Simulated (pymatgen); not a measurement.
# X-ray and neutron powder patterns of Ba₂NH₃O₆

Ba₂NH₃O₆ in the hexagonal space group P6̄2m, a = 6.907 Å and c = 3.803 Å. The two patterns below are simulations from the same structure, for Co Kα radiation (1.7903 Å) and neutrons of 1.594 Å (without magnetic scattering). The axis d doesn’t depend on the wavelength, so lines of the same planes stand at the same place.

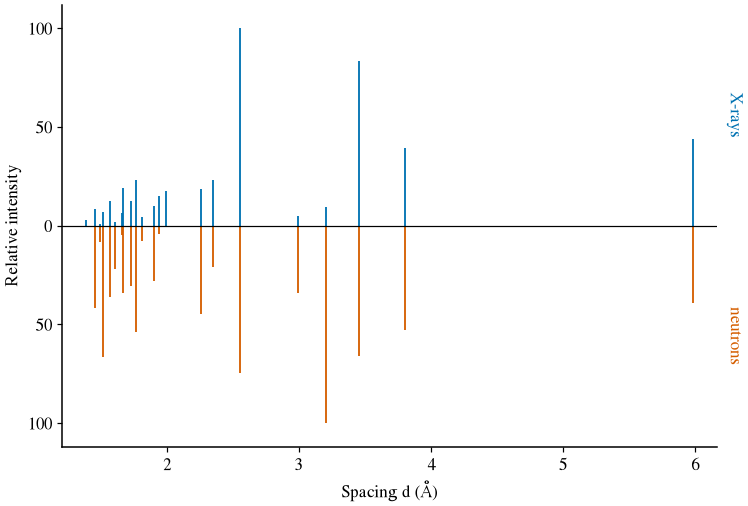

In the range that both cover, (111) (d = 2.557 Å) is the strongest line with X-rays and (101) (d = 3.209 Å) with neutrons. (101) goes from 10 % with X-rays to 100 % with neutrons. (111) goes from 100 % with X-rays to 74 % with neutrons. X-rays scatter from electrons, so Ba with 56 of them outweighs H with 1, and the atoms' scattering falls off towards small d. Neutrons scatter from nuclei, without such a fall-off, and with scattering lengths that have nothing to do with the number of electrons: 5.1 fm for Ba, 5.8 fm for O, 9.4 fm for N and −3.7 fm for H. The negative sign of H means a phase opposite to that of the other nuclei. Both patterns are scaled to their strongest line in the range shown; lines under about 0.5 % are missing.

What the underlying runs cost (pymatgen, Ba2H3NO6), all on 1 thread of Arm Neoverse V2, shared host:

| run | wall time |
| --- | --- |
| X-ray powder pattern | 1.2 s |
| neutron powder pattern | 1.2 s |
